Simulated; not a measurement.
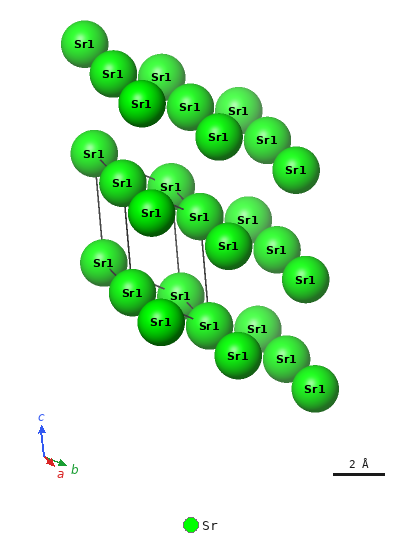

*The input geometry (spheres-only view of the cell of the calculation, repeated 2 × 2 × 2, seen slightly off an axis; atoms are numbered from 1 in the order of the input). An atom can appear more than once, as a periodic image.*

## Run report: Sr, single-point calculation

The run: single-point calculation of Sr (Im-3m, 1 atom in the cell). Method and program: DFT r2SCAN, scalar-relativistic, plane waves, PAW, no spin polarisation.

The structure derives from an entry of the Crystallography Open Database. It belongs to a series of runs on one base structure; here: strain +0.030 along x and y, +0.030 along z, atoms carried along. Figures and captions count atoms from 1; the log counts them from 0 in places.

### Input file
```yaml
crystal:
  lattice:
    - [-2.49775, 2.49775, 2.49775]
    - [2.49775, -2.49775, 2.49775]
    - [2.49775, 2.49775, -2.49775]
  atoms:
    - { symbol: Sr, position: [0.0, 0.0, 0.0] }
basis:
  ecutwfc: 500
kpoints:
  mp_grid: { grid: [14, 14, 14] }
hamiltonian:
  xc: r2scan
scf:
  occupations: { method: gaussian, width: 0.15 }
output:
  forces: true
  stress: true
  eigenvalues: true
  write_density: true
  write_potential: true
  elf: true
  volumetric_format: npy
```

Hardware: 1 thread of Arm Neoverse V1, 24 GiB of memory available, shared host.

Launched with:
```bash
dft run input.yaml --threads 1 --pin off --max-ram 2560MiB --backend cpu --events-out ev --progress --plain --runs-dir out
```

### The program's output
```
Engine: dft, aarch64-unknown-linux-gnu
Pseudopotentials: kind: paw
Pseudopotential: Sr, paw, valence charge 10, recommended cutoff 500 eV (meta_gga), Sr.paw
Functional definition: r2SCAN
  parameter k0 = 0.174
  parameter k1 = 0.065
  parameter a1 = 4.9479
  exchange = r2scan_x(k0 = k0, k1 = k1, a1 = a1)
  correlation = r2scan_c
Crystal: 1 atoms, lattice volume = 62.331 Å³
Basis set: ecut = 500 eV, 1553 PW (Γ), exchange–correlation on 128×128×128 points (64 copies of the dense FFT grid, shifted against one another)
Bands: 9, of which v1, the nominal top of the filled ones, is band 5 counted from 1 (4 counted from 0)
Symmetry: 48 space group operations
Space group: Im-3m (ITA 229), of the structure as read, at distance tolerance 4.0e-5 Å
k-points: 104 of 2744
Non-local potential: Sr, projectors of the file, l = 0: 3, l = 1: 2, l = 2: 2
PAW form: soft (Blöchl's): semilocal exchange-correlation on the pseudo side does not see the compensation charge
PAW frozen core: Sr, regenerated for the run's functional (the file was generated under x = pbe(κ = 0.804, μ = 0.2195149727645171), c = pbe(β = 0.06672455060314922))
PAW one-centre angular grid: Sr, 302 points (default); XC on 160 Gauss nodes
Initial density: superposition of atomic densities (neutral atoms: chi_scale 0, normalization atom), corrected by the library's trained network
Initial wavefunctions: pseudopotential atomic-orbital guess
Functional: x = r2scan, c = r2scan; τ floored in thin density (d = 2e-4 eV/Å³)
SCF iter   1: F=—  HF=-3555.069881 eV  |F-HF|=—  |Δ(HF+E_count)|=         —  Δρ=2.08e-3  dr2=3.13e-3  dr2_τ=1.94e-3  ethr=1.77e-3  ⟨swp⟩=6.4  Hψ=8476  notcnv=0
preconditioner: auto → Kerker (q_TF=auto, 2.011 Å⁻¹)  [metal: Δε(μ)=0.001 eV  Ē_g=3.674 eV  σ=0.150 eV  W_gap=0.00  n_scr=12 (ndim 8)  ℏωp=6.7 eV  f_vac=0.000  D(μ)=1.63/eV (n_scr^D=12)]
SCF iter   2: F=—  HF=-3555.089355 eV  |F-HF|=—  |Δ(HF+E_count)|=   1.95e-2  Δρ=1.60e-3  dr2=1.60e-3  dr2_τ=7.18e-5  ethr=3.13e-5  ⟨swp⟩=2.1  Hψ=2580  notcnv=0
SCF iter   3: F=—  HF=-3555.090050 eV  |F-HF|=—  |Δ(HF+E_count)|=   6.96e-4  Δρ=4.40e-4  dr2=1.66e-4  dr2_τ=7.67e-5  ethr=1.60e-5  ⟨swp⟩=2.6  Hψ=1422  notcnv=0
SCF iter   4: F=—  HF=-3555.090058 eV  |F-HF|=—  |Δ(HF+E_count)|=   8.12e-6  Δρ=2.31e-4  dr2=2.10e-5  dr2_τ=2.26e-6  ethr=1.66e-6  ⟨swp⟩=2.0  Hψ=1373  notcnv=0
SCF iter   5: F=—  HF=-3555.090057 eV  |F-HF|=—  |Δ(HF+E_count)|=   1.38e-6  Δρ=6.89e-5  dr2=1.13e-6  dr2_τ=6.02e-7  ethr=2.10e-7  ⟨swp⟩=2.0  Hψ=1342  notcnv=0
SCF iter   6: F=-3555.090057 eV  HF=-3555.090057 eV  |F-HF|=8.08e-8  |Δ(HF+E_count)|=   4.56e-7  Δρ=1.93e-5  dr2=8.92e-8  dr2_τ=7.15e-8  ethr=1.00e-9  ⟨swp⟩=10.1  Hψ=7932  notcnv=0
SCF 1 converged in 6 iterations: F = -3555.090057 eV  dr2 = 8.92e-8
  greatest PAW one-centre occupation: 0.989 electrons in one spin orbital (limit 2), on the Sr atom at site 0 (counted from 0), in its partial waves of l = 0
SCF converged after 6 iterations
Free energy (F): -3555.090057 eV
Harris-Foulkes:  -3555.090057 eV  (|F-HF|=8.08e-8)
Internal energy: -3555.071423 eV  (E = F + TS)
E sigma→0 (E₀):  -3555.080740 eV
Entropy (-TS):   -0.018635 eV (-18.635 meV/atom)
Fermi energy:    4.281669 eV
--- Per-component energies (eV) ---
  E_band       = -153.410958
  E_kinetic    = 240.868500
  E_local      = -803.518688  (includes V_loc(G=0)·N_el)
  E_nonlocal   = 201.991358
  E_hartree    = 206.564637
  E_xc         = -160.623693
  E_vxc        = -173.530615  (∫ρ·V_xc dr)
  E_paw        = -2715.698726  (= ΣΔE_a)
  E_vpaw       = -41.685396  (= ΣTr[D̂ρ^β])
  E_aug_tail   = -0.000001  (compensation charges beyond the density's cutoff)
  E_vtau       = 9.330689  (kinetic-family band-sum trace: ∫τ·v_τ [+ j·A + Jᵃ·Aᵃ] dr)
  E_ewald      = -524.508773
  E_core_change = -0.146037  (= ΣΔE_core)
  E_smearing   = -0.018635  (= −TS)
  E_closure    = 0.000000  (closes the sum)
  Σ components = -3555.090057   (vs F -3555.090057, Δ=0.00e0)
--- Forces (eV/Å), atoms counted from 1 ---
  atom   1  Sr    -0.00000000    -0.00000000     0.00000000
  max |Σ_I F_I| component: 6.68e-33 eV/Å
--- Stress (GPa, compression-positive) ---
       -0.993423      -0.000000       0.000000
       -0.000000      -0.993423       0.000000
        0.000000      -0.000000      -0.993423
  P = ⅓ Tr σ = -0.9934 GPa (-9.934 kbar)
--- Band table (eV; the first three rows and the last of 104) ---
  k-point 0: bands = ["-33.9373", "-15.2097", "-15.2097", "-15.2097", "0.6236", "6.8680", "6.8680", "6.8680", "8.1053"]
  k-point 1: bands = ["-33.9369", "-15.2164", "-15.2119", "-15.2097", "0.7056", "6.7903", "6.8105", "6.9436", "7.9886"]
  k-point 2: bands = ["-33.9356", "-15.2353", "-15.2182", "-15.2096", "0.9470", "6.5706", "6.5909", "7.1684", "7.8311"]
  k-point 103: bands = ["-33.9210", "-15.3057", "-15.3057", "-15.3057", "4.3514", "4.3514", "7.6281", "7.6281", "7.6281"]
```

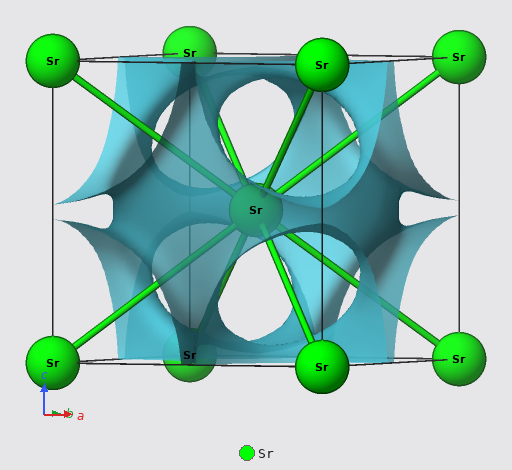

*Isosurface of the electron localisation function at 0.55 (cyan), seen at an oblique angle. Only the valence region is drawn (cores and ρ < 0.01 e/Å³ removed). Sticks mark near contacts. The outline is the cell set on symmetry axes.*

The ELF exceeds this value in one network that runs through the whole crystal, counted in one cell of 2 atoms. Along the contacts the grid gives the following. Sr–Sr (4.33 Å): the ELF is about 0.30 at the midpoint (no shared electron pair). In a PAW calculation such maps are meaningful between the atoms, not at the nuclei.

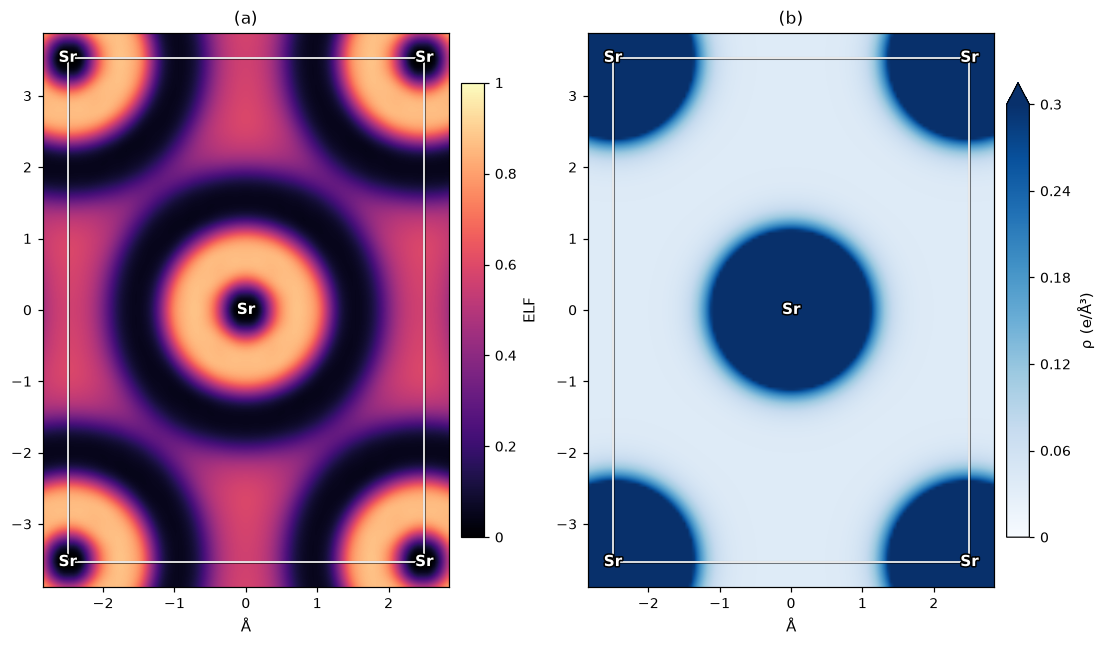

*(a) ELF; (b) valence pseudo-density on the (101) plane of the conventional cell.*

Sr–Sr (4.33 Å): ρ is about 0.04 e/Å³ halfway; the ELF is about 0.30 at the midpoint; no shared electron pair. Away from the nuclei the density in this plane falls to 0.04 e/Å³ at its lowest. The ELF has a maximum of about 0.60 in the space between the atoms. The strong features right at Sr lie inside the PAW spheres (semicore, d or f shells) and say nothing about bonding.

### Key numbers

- outcome: converged
- space group (tolerance 0.01 Å): Im-3m (229)
- electrons treated: 10
- free energy: −3555.0901 eV
- Fermi energy: 4.282 eV
- gap on the k-point mesh: none (metallic)
- pressure: −0.99 GPa
- largest force (length of the vector): under 0.001 eV/Å
- wall time: 13 s
- peak memory: 0.48 GiB
